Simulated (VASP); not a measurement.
# Electronic density of states of MoS₂

MoS₂ in the hexagonal space group P6₃/mmc, with a = 3.169 Å and c = 12.324 Å. Computed with PBE in VASP (8 × 8 × 2 k-points). Zero is the top of the valence band.

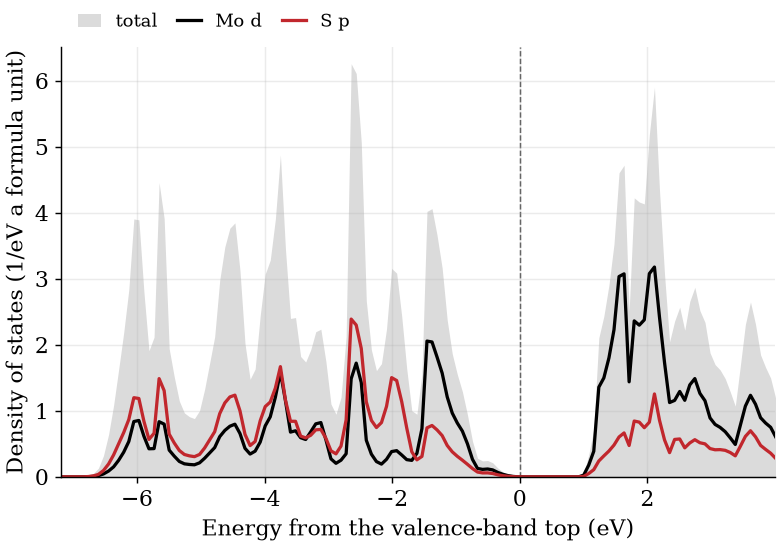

Between 0 and 0.99 eV the mesh has no states: that is the gap. A run along a band path gives 0.89 eV. From about −6.7 eV up to zero the filled states follow one another without a break and hold 14 electrons a formula unit; taken together they are a mix of S p (35 %) and Mo d (25 %). The uppermost eV alone is mainly Mo d (about 50 %). The run's other 12 electrons a formula unit lie deeper. In the first eV above the gap the states are mostly Mo d (about 60 %), then S p (15 %). Gaps from PBE tend to fall short of measured ones. Shares are parts of the total, and like the curves by orbital they count only what lies inside spheres round the atoms.

Measured cost: 27 s on 4 MPI ranks of AMD EPYC 7R43 (Zen 3), shared host (VASP, SCF and DOS, PBE, MoS2, 6 atoms, k-mesh 8×8×2, cutoff 400 eV).
